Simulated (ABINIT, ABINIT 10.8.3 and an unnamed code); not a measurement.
## Do two plane-wave codes agree on KHF2 (I4/mcm)?

Wanted: a cross-check of GW on KHF2 (I4/mcm) between programs and kinds of potentials.

Calculated with ABINIT 10.8.3 and the unnamed code; PBEsol and many-body steps on it, plane waves.

## Step 1: The structure

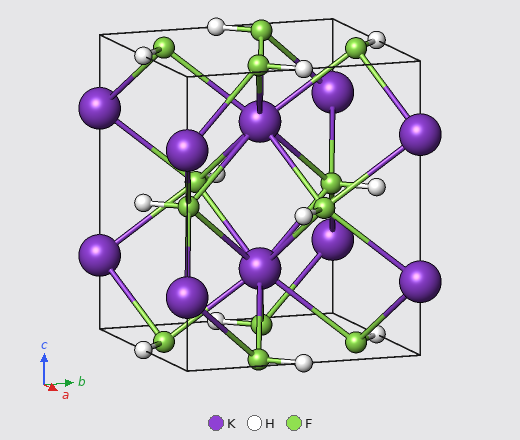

Start, viewed slightly off an axis; potassium purple, hydrogen white, fluorine green. This picture shows the conventional cell, with its axes. Some periodic images of atoms are drawn too.

The cell and positions come from the Crystallography Open Database and are kept as given unless a step says otherwise.

## Step 2: Empty states on the mesh, 2×2×2 mesh, 221 bands

This step: ABINIT 10.8.3; DFT, PBEsol, plane waves, norm-conserving pseudopotentials.

The sums over transitions need many empty states on a uniform mesh; this step solves for them.

Contents of run.abi:

```
acell 3*1.0 Angstrom
rprim 
  -2.835000000000 2.835000000000 3.405000000000
  2.835000000000 -2.835000000000 3.405000000000
  2.835000000000 2.835000000000 -3.405000000000
ntypat 3
znucl 19 1 9
natom 8
typat 1 1 2 2 3 3 3 3
xred 
  0.250000000000 0.250000000000 -0.000000000000
  0.750000000000 0.750000000000 -0.000000000000
  0.500000000000 -0.000000000000 0.500000000000
  0.000000000000 0.500000000000 0.500000000000
  0.640800000000 0.140800000000 0.781600000000
  0.140800000000 0.359200000000 0.500000000000
  0.359200000000 0.859200000000 0.218400000000
  0.859200000000 0.640800000000 0.500000000000
pp_dirpath "pseudos"
pseudos "K.upf, H.upf, F.upf"
ecut 36
ngkpt 2 2 2
nshiftk 1
shiftk 0 0 0
kptopt 1
chksymbreak 0
iscf -2
irdden 1
istwfk *1
nband 221
nbdbuf 20
tolwfr 1e-09
nstep 60
prtvol 0
indata_prefix "in"
outdata_prefix "out"
tmpdata_prefix "tmp"
```

Run with:

```bash
$ OMP_NUM_THREADS=1 mpirun -n 4 abinit run.abi > log
```

Numbers of over 12 decimals in the logs are rounded to 6 here.

Log:

```text
.Version 10.8.3 of ABINIT. v10.8.2 released Aug 2026.

 Symmetries : space group I4/m c m (#140); Bravais tI (body-center tetrag.)
[... echo of the input left out ...]
== DATASET  1 ==================================================================
-   mpi_nproc: 4, omp_nthreads: 1 (-1 if OMP is not activated)

--- !DatasetInfo
iteration_state: {dtset: 1, }
dimensions: {natom: 8, nkpt: 4, mband: 221, nsppol: 1, nspinor: 1, nspden: 1, mpw: 7677, }
cutoff_energies: {ecut:  36.0, pawecutdg:  -1.0, }
[...]
2.86027    2.86292    2.86292    2.89376    2.91581    2.93817    2.93914    2.95599
   2.96262    2.96263    2.96346    2.96397    2.96397    2.98585    2.98804    2.99295
   2.99295    3.02900    3.03538    3.03707    3.07043
 prteigrs : prtvol=0 or 1, do not print more k-points.

== END DATASET(S) ==============================================================
================================================================================

 -outvars: echo values of variables after computation  --------
            nband         221
             nkpt           4
          spgroup         140
 [... the other variables as echoed above ...]

 Calculation completed.
```

Wall time 86 s (4 MPI ranks of Intel Xeon Platinum 8488C (Sapphire Rapids), shared host); peak memory 0.53 GiB.

This step gave:

- gap: 7.017 eV
- k of the valence top: 0.5, 0.5, 0.5
- k of the conduction bottom: 0, 0, 0
- least direct gap: 7.072 eV
- k points computed: 4
- lowest point of the top converged band, above the valence top: 76.3078 eV

On this mesh the gap is 7.017 eV.

The density comes from a self-consistent run that is not shown.

## Step 3: Screening, 2×2×2 mesh, 96 bands, screening to 114.3 eV

The RPA dielectric matrix is built and inverted for each q.

This step: RPA screening on PBEsol, plane waves, norm-conserving pseudopotentials.

Edit run.abi of step 2 so:

```diff
@@ -26,10 +26,11 @@
 chksymbreak 0
-iscf -2
-irdden 1
 istwfk *1
-nband 221
-nbdbuf 20
-tolwfr 1e-09
-nstep 60
-prtvol 0
+occopt 1
+irdwfk 1
+optdriver 3
+nband 96
+ecuteps 4.2
+inclvkb 2
+awtr 1
+symchi 1
 indata_prefix "in"
```

Log:

```text
.Version 10.8.3 of ABINIT. v10.8.2 released Aug 2026.

 Symmetries : space group I4/m c m (#140); Bravais tI (body-center tetrag.)
[... echo of the input left out ...]
== DATASET  1 ==================================================================
-   mpi_nproc: 4, omp_nthreads: 1 (-1 if OMP is not activated)

--- !DatasetInfo
iteration_state: {dtset: 1, }
dimensions: {natom: 8, nkpt: 4, mband: 96, nsppol: 1, nspinor: 1, nspden: 1, mpw: 7677, }
cutoff_energies: {ecut:  36.0, pawecutdg:  -1.0, }
electrons: {nelect:   4.80000000E+01, charge:   0.00000000E+00, occopt:   1.00000000E+00, tsmear:   1.00000000E-02, }

 SCREENING: Calculation of the susceptibility and dielectric matrices

 Based on a program developped by R.W. Godby, V. Olevano, G. Onida, and L. Reining.
 Incorporated in ABINIT by V. Olevano, G.-M. Rignanese, and M. Torrent.
.Using double precision arithmetic ; gwpc =  8

[... cell and pseudopotentials left out ...]
--------------------------------------------------------------------------------

 ==== K-mesh for the wavefunctions ====
 Number of points in the irreducible wedge :     4
[... list of points left out ...]
 Together with 16 symmetry operations and time-reversal symmetry
 yields     8 points in the full Brillouin Zone.

 ==== Q-mesh for the screening function ====
 Number of points in the irreducible wedge :     4
[... list of points left out ...]
 Together with 16 symmetry operations and time-reversal symmetry
 yields     8 points in the full Brillouin Zone.

 setmesh: FFT mesh size selected  =    36x   36x   36
          total number of points  =        46656

 vcoul_init : cutoff-mode = AUXILIARY_FUNCTION
 q-points for optical limit:   1
     1)      0.000010    0.000020    0.000030

- screening: taking advantage of time-reversal symmetry
- Maximum band index for partially occupied states nbvw = 24
- Remaining bands to be divided among processors   nbcw = 72
- Number of bands treated by each node ~18

 Number of electrons calculated from density =   48.0000; Expected =   48.0000
 average of density, n =  0.064977
 r_s =    1.5431
 omega_plasma =   24.5887 [eV]

 calculating chi0 at frequencies [eV] :
  1    0.000000E+00    0.000000E+00
  2    0.000000E+00    2.458874E+01

--------------------------------------------------------------------------------
  q-point number  1        q = ( 0.000000, 0.000000, 0.000000) [r.l.u.]
--------------------------------------------------------------------------------
[... chi0 elements left out ...]
 For q-point:  0.000010 0.000020 0.000030
  dielectric constant =   1.8414
  dielectric constant without local fields =   1.9948

  Average fulfillment of the sum rule on Im[epsilon] for q-point    1 :     39.22  [%]
[... wings left out ...]
  q-point number  2        q = ( 0.500000, 0.000000, 0.000000) [r.l.u.]
--------------------------------------------------------------------------------
[... chi0 elements left out ...]
  Average fulfillment of the sum rule on Im[epsilon] for q-point    2 :     45.25  [%]

 [... 2 further q-points ...]
```

It took 23 s on 4 MPI ranks; peak memory 1.1 GiB.

This step gave:

```
ε∞ with local fields, on this mesh, along the program's q direction : 1.841
the same without local fields                                       : 1.995
plasma frequency                                                    : 24.59 eV
plane waves in the screening matrix                                 : 305
```

Local fields lower ε∞ by 8 %. On a Γ-centred mesh this coarse the value itself is usually too large, while a short band sum pulls it down.

## Step 4: ABINIT, norm-conserving, Godby-Needs plasmon pole

The self-energy is evaluated for the states that the input lists, and the levels follow from it, in one-shot runs by the linearised quasiparticle equation.

This step: G0W0 on PBEsol, plane waves, norm-conserving pseudopotentials.

Edit run.abi of step 3 so:

```diff
@@ -29,8 +29,17 @@
 irdwfk 1
-optdriver 3
+optdriver 4
 nband 96
+gwcalctyp 0
+ecutsigx 36
+symsigma 1
+nkptgw 2
+kptgw 
+  0.5000000000 0.5000000000 0.5000000000
+  0.0000000000 0.0000000000 0.0000000000
+bdgw 
+  22 26
+  22 26
 ecuteps 4.2
-inclvkb 2
-awtr 1
-symchi 1
+irdscr 1
+ppmodel 1
 indata_prefix "in"
```

Log:

```text
.Version 10.8.3 of ABINIT. v10.8.2 released Aug 2026.

 Symmetries : space group I4/m c m (#140); Bravais tI (body-center tetrag.)
[... echo of the input left out ...]
== DATASET  1 ==================================================================
-   mpi_nproc: 4, omp_nthreads: 1 (-1 if OMP is not activated)

--- !DatasetInfo
iteration_state: {dtset: 1, }
dimensions: {natom: 8, nkpt: 4, mband: 96, nsppol: 1, nspinor: 1, nspden: 1, mpw: 7677, }
cutoff_energies: {ecut:  36.0, pawecutdg:  -1.0, }
electrons: {nelect:   4.80000000E+01, charge:   0.00000000E+00, occopt:   1.00000000E+00, tsmear:   1.00000000E-02, }

 SIGMA: Calculation of the GW corrections

 Based on a program developped by R.W. Godby, V. Olevano, G. Onida, and L. Reining.
 Incorporated in ABINIT by V. Olevano, G.-M. Rignanese, and M. Torrent.
.Using double precision arithmetic ; gwpc =  8

[... cell and pseudopotentials left out ...]
--------------------------------------------------------------------------------

 ==== K-mesh for the wavefunctions ====
 Number of points in the irreducible wedge :     4
[... list of points left out ...]
 Together with 16 symmetry operations and time-reversal symmetry
 yields     8 points in the full Brillouin Zone.

 ==== Q-mesh for screening function ====
 Number of points in the irreducible wedge :     4
[... list of points left out ...]
 Together with 16 symmetry operations and time-reversal symmetry
 yields     8 points in the full Brillouin Zone.

 vcoul_init : cutoff-mode = AUXILIARY_FUNCTION
 q-points for optical limit:   1
     1)      0.000010    0.000020    0.000030
 setmesh: FFT mesh size selected  =    60x   60x   60
          total number of points  =       216000

 Number of electrons calculated from density =   48.0000; Expected =   48.0000
 average of density, n =  0.064977
 r_s =    1.5431
 omega_plasma =   24.5887 [eV]

 === KS Band Gaps ===
  >>>> For spin  1
   Minimum direct gap =   7.0720 [eV], located at k-point      :   0.0000  0.0000  0.0000
   Fundamental gap    =   7.0173 [eV], Top of valence bands at :   0.5000  0.5000  0.5000
                                       Bottom of conduction at :   0.0000  0.0000  0.0000
 SIGMA fundamental parameters:
 PLASMON POLE MODEL  1
 number of plane-waves for SigmaX                 7677
 number of plane-waves for SigmaC and W            305
 number of plane-waves for wavefunctions          7677
 number of bands                                    96
 number of independent spin polarizations            1
 number of spinorial components                      1
 number of k-points in IBZ                           4
 number of q-points in IBZ                           4
 number of symmetry operations                      16
 number of k-points in BZ                            8
 number of q-points in BZ                            8
 number of frequencies for dSigma/dE                 9
 frequency step for dSigma/dE [eV]                0.25
 number of omega for Sigma on real axis              0
 max omega for Sigma on real axis  [eV]           0.00
 zcut for avoiding poles [eV]                     0.10

 EPSILON^-1 parameters (SCR file):
 dimension of the eps^-1 matrix on file            305
 dimension of the eps^-1 matrix used               305
 number of plane-waves for wavefunctions          7677
 number of bands                                    96
 number of q-points in IBZ                           4
 number of frequencies                               2
 number of real frequencies                          1
 number of imag frequencies                          1

 matrix elements of self-energy operator (all in [eV])

 Perturbative Calculation

--- !SelfEnergy_ee
iteration_state: {dtset: 1, }
kpoint     : [   0.500,    0.500,    0.500, ]
spin       : 1
KS_gap     :    9.533
QP_gap     :   14.129
Delta_QP_KS:    4.596
data: !SigmaeeData |
     Band     E0 <VxcDFT>   SigX SigC(E0)      Z dSigC/dE  Sig(E)    E-E0       E
       22  -1.662 -22.718 -29.585   4.471   0.833  -0.200 -24.715  -1.997  -3.659
       23  -1.662 -22.718 -29.585   4.471   0.833  -0.200 -24.715  -1.997  -3.659
       24  -1.443 -22.344 -29.830   4.844   0.827  -0.209 -24.529  -2.185  -3.628
       25   8.090  -9.278  -4.422  -2.202   0.908  -0.101  -6.867   2.411  10.501
       26   8.690 -11.234  -6.628  -1.965   0.896  -0.116  -8.867   2.367  11.057

--- !SelfEnergy_ee
iteration_state: {dtset: 1, }
kpoint     : [   0.000,    0.000,    0.000, ]
spin       : 1
KS_gap     :    7.072
QP_gap     :   11.007
Delta_QP_KS:    3.935
data: !SigmaeeData |
     Band     E0 <VxcDFT>   SigX SigC(E0)      Z dSigC/dE  Sig(E)    E-E0       E
       22  -1.608 -22.775 -29.709   4.524   0.833  -0.201 -24.782  -2.007  -3.615
       23  -1.608 -22.775 -29.709   4.524   0.833  -0.201 -24.782  -2.007  -3.615
       24  -1.498 -22.194 -29.667   4.822   0.828  -0.208 -24.389  -2.195  -3.692
       25   5.574  -8.571  -4.337  -2.320   0.910  -0.099  -6.830   1.741   7.315
       26   8.373 -10.112  -4.589  -2.302   0.906  -0.104  -7.195   2.918  11.290

== END DATASET(S) ==============================================================
================================================================================

 -outvars: echo values of variables after computation  --------
           etotal      0.0000000000E+00
            nband          96
             nkpt           4
          spgroup         140
 [... the other variables as echoed above ...]

 Calculation completed.
```

The job ended after 8.3 s (4 MPI ranks; peak memory 0.83 GiB; 32 s of CPU time).

Numbers from this step:

```yaml
g0w0_gap_on_the_points_computed: 10.93 eV
starting_gap_on_the_mesh: 7.017 eV
k_of_the_valence_top: 0, 0, 0
k_of_the_conduction_bottom: 0, 0, 0
z_at_the_valence_top: 0.833
z_at_the_conduction_bottom: 0.91
least_direct_g0w0_gap_on_the_computed_points: 10.93 eV
```

The gap on the mesh goes from 7.02 eV to 10.93 eV, a correction of +3.91 eV.

## Step 5: Screening, 2×2×2 mesh, 96 bands, screening to 114.3 eV

This step: RPA screening on PBEsol, plane waves, norm-conserving pseudopotentials.

Edit run.abi of step 4 so:

```diff
@@ -29,17 +29,14 @@
 irdwfk 1
-optdriver 4
+optdriver 3
 nband 96
-gwcalctyp 0
-ecutsigx 36
-symsigma 1
-nkptgw 2
-kptgw 
-  0.5000000000 0.5000000000 0.5000000000
-  0.0000000000 0.0000000000 0.0000000000
-bdgw 
-  22 26
-  22 26
 ecuteps 4.2
-irdscr 1
-ppmodel 1
+inclvkb 2
+awtr 1
+symchi 1
+gwcalctyp 2
+nfreqre 16
+freqremax 40 eV
+nfreqim 8
+spmeth 1
+nomegasf 120
 indata_prefix "in"
```

Log:

```text
.Version 10.8.3 of ABINIT. v10.8.2 released Aug 2026.

 Symmetries : space group I4/m c m (#140); Bravais tI (body-center tetrag.)
[... echo of the input left out ...]
== DATASET  1 ==================================================================
-   mpi_nproc: 4, omp_nthreads: 1 (-1 if OMP is not activated)

--- !DatasetInfo
iteration_state: {dtset: 1, }
dimensions: {natom: 8, nkpt: 4, mband: 96, nsppol: 1, nspinor: 1, nspden: 1, mpw: 7677, }
cutoff_energies: {ecut:  36.0, pawecutdg:  -1.0, }
electrons: {nelect:   4.80000000E+01, charge:   0.00000000E+00, occopt:   1.00000000E+00, tsmear:   1.00000000E-02, }

 SCREENING: Calculation of the susceptibility and dielectric matrices

 Based on a program developped by R.W. Godby, V. Olevano, G. Onida, and L. Reining.
 Incorporated in ABINIT by V. Olevano, G.-M. Rignanese, and M. Torrent.
.Using double precision arithmetic ; gwpc =  8

[... cell and pseudopotentials left out ...]
--------------------------------------------------------------------------------

 ==== K-mesh for the wavefunctions ====
 Number of points in the irreducible wedge :     4
[... list of points left out ...]
 Together with 16 symmetry operations and time-reversal symmetry
 yields     8 points in the full Brillouin Zone.

 ==== Q-mesh for the screening function ====
 Number of points in the irreducible wedge :     4
[... list of points left out ...]
 Together with 16 symmetry operations and time-reversal symmetry
 yields     8 points in the full Brillouin Zone.

 setmesh: FFT mesh size selected  =    36x   36x   36
          total number of points  =        46656

 vcoul_init : cutoff-mode = AUXILIARY_FUNCTION
 q-points for optical limit:   1
     1)      0.000010    0.000020    0.000030

- screening: taking advantage of time-reversal symmetry
- Maximum band index for partially occupied states nbvw = 24
- Remaining bands to be divided among processors   nbcw = 72
- Number of bands treated by each node ~18

 Number of electrons calculated from density =   48.0000; Expected =   48.0000
 average of density, n =  0.064977
 r_s =    1.5431
 omega_plasma =   24.5887 [eV]

 calculating chi0 at frequencies [eV] :
  1    0.000000E+00    0.000000E+00
  2    2.666667E+00    0.000000E+00
  3    5.333333E+00    0.000000E+00
[...]
23    0.000000E+00    6.262325E+01
 24    0.000000E+00    8.817421E+01

--------------------------------------------------------------------------------
  q-point number  1        q = ( 0.000000, 0.000000, 0.000000) [r.l.u.]
--------------------------------------------------------------------------------
[... chi0 elements left out ...]
  [... further frequencies ...]

 No. of calculated frequencies >  15, stop printing
 For q-point:  0.000010 0.000020 0.000030
  dielectric constant =   1.8418
  dielectric constant without local fields =   1.9953

  Average fulfillment of the sum rule on Im[epsilon] for q-point    1 :     39.22  [%]
[... wings left out ...]
  q-point number  2        q = ( 0.500000, 0.000000, 0.000000) [r.l.u.]
--------------------------------------------------------------------------------
[... chi0 elements left out ...]
  [... further frequencies ...]

 No. of calculated frequencies >  15, stop printing
  Average fulfillment of the sum rule on Im[epsilon] for q-point    2 :     45.25  [%]

 [... 2 further q-points ...]
```

The job ended after 26 s (4 MPI ranks; peak memory 1.7 GiB; 1.7 min of CPU time).

Numbers from this step:

- ε∞ with local fields, on this mesh, along the program's q direction: 1.842
- the same without local fields: 1.995
- plasma frequency: 24.59 eV
- plane waves in the screening matrix: 305

(Continued in part 2 of 3.)

[Paths, hosts, dates, memory and timing lines, banners, echoed tables and standing remarks are left out of the program output.]

[Logs are printed without paths, hosts, clocks, repeated set-up lines and the standing remarks that a program may print on its own settings, such as how far it seeks lower states.]

[Runs of the session that timed out or met a known fault of the program may be left out.]

[Hosts, paths, dates, database ids (printed as entryN), source tags and the programs' standing remarks are cut or masked in the printed files.]

[G0W0 gaps are taken among the corrected bands and points alone; a level outside them can change the order at an edge.]

[Where the unnamed code stands beside ABINIT at settings called matched, ABINIT's density can come from a denser mesh and the files from another edition; pairs whose starting gaps differed by over 0.03 eV were left out, so agreement reads better than it is.]
